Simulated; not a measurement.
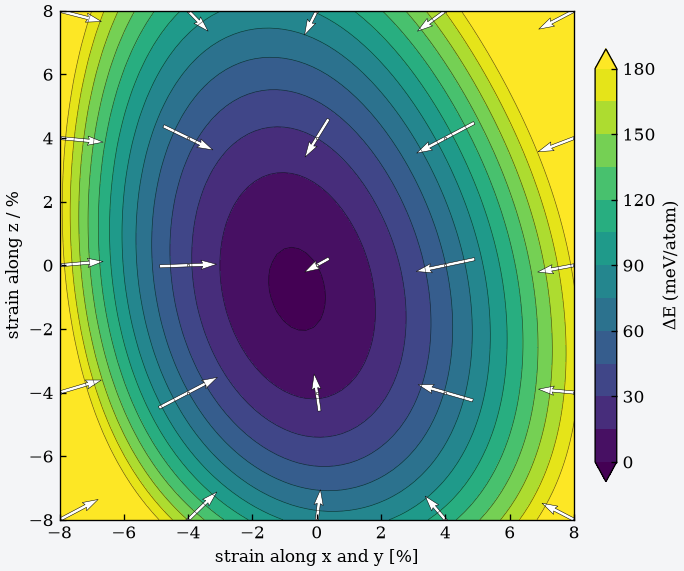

Energy landscape of Si (I4/mmm, No. 139; 4 atoms in the cell). The cell is strained homogeneously, by one strain along x and y and another along z, with fractional coordinates fixed (x along [1 0 0], z along [0 0 1] of the conventional cell). First axis: strain along x and y. Second axis: strain along z. Grid: 5 × 5 points. All energies are given in meV/atom relative to the lowest grid point. The reference cell is the one listed in the database, not relaxed at this level. These are results of DFT LDA, scalar-relativistic, plane waves, PAW, not measurements. Settings: cutoff 420 eV, k-mesh 10×10×10, gaussian smearing 0.03 eV, no spin polarisation.

The picture shows filled contours, dots at the grid points, arrows along the force (downhill), their lengths compressed, one colour for all values above the top of the scale. Between grid points the surface is interpolated. 

Q: Summarise what can be read from the map.

A: The lowest grid point is at strain along x and y = 0 %, strain along z = 0 %. It is the only kind of minimum in the scanned range. The highest grid point, strain along x and y = −8 %, strain along z = −8 %, lies 351 meV/atom above the lowest. Round the minimum the valley is somewhat tilted: raising strain along x and y shifts the best value of strain along z downwards (coupling k₁₂/√(k₁₁k₂₂) about 0.2).
